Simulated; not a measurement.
# Thermal expansion of ZrC

ZrC (space group Fm3̄m, No. 225); a = 4.669 Å. Computed with PBEsol phonons from the program in the quasi-harmonic approximation.

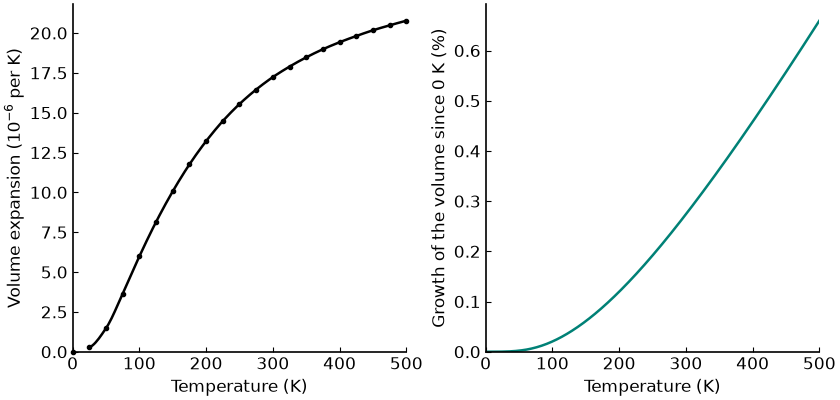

At 300 K the volume grows by 17.2 × 10⁻⁶ per kelvin, which is 5.7 × 10⁻⁶ for a length. From 0 to 500 K the volume grows by 0.66 % in all. The quasi-harmonic approximation behind this lets the phonons depend on the volume and on nothing else, which fails near melting.

Measured cost: 4 min on 4 threads of Arm Neoverse V1, shared host (DFPT phonons, PBEsol, ZrC, 2 atoms, k-mesh 16×16×16, cutoff 420 eV, q-mesh 4×4×4).
